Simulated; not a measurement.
# Infrared and Raman spectrum of HBr from first principles

HBr (space group Cmc2₁, No. 36), with a = 5.957 Å, b = 4.976 Å and c = 5.032 Å. Zone-centre modes computed with LDA by linear response. Each line is drawn with a width of 12 cm⁻¹, chosen for the plot; the lines are those of transverse modes, and the longitudinal ones of polar modes lie higher.

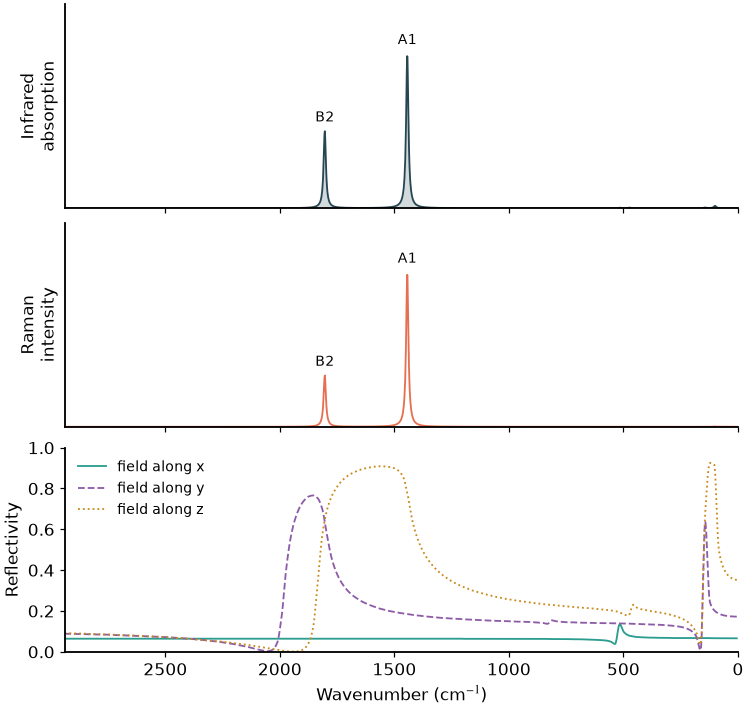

Of the 12 modes at the zone centre three are acoustic. The other 9 lie at nine frequencies. The strongest infrared line is the A1 one at 1443.6 cm⁻¹. In the Raman spectrum the A1 mode at 1443.6 cm⁻¹ stands out. The crystal lacks a centre of inversion, which lets modes appear in both spectra: 1444 and 1804 cm⁻¹. The modes at 46 and 453 cm⁻¹ have next to no strength in either spectrum. The reflectivity treats each mode as an oscillator whose damping is assumed to be 2 % of its frequency.

| frequency (cm⁻¹) | modes | symmetry | infrared (strongest = 100) | Raman (strongest = 100) |
| --- | --- | --- | --- | --- |
| 46.3 | 1 | A2 | 0 | 0 |
| 99.9 | 1 | A1 | 1.5 | 0.2 |
| 143.0 | 1 | B2 | 0.4 | 0.1 |
| 452.7 | 1 | A2 | 0 | 0 |
| 473.3 | 1 | A1 | 0.3 | 0 |
| 514.9 | 1 | B1 | 0.3 | 0 |
| 819.4 | 1 | B2 | 0.1 | 0 |
| 1443.6 | 1 | A1 | 100 | 100 |
| 1803.8 | 1 | B2 | 50 | 33 |

Measured cost: 73 s on 8 threads of Arm Neoverse V2, shared host (DFPT phonons and Raman tensors, LDA, HBr, 4 atoms, k-mesh 6×6×4, cutoff 843.6 eV).
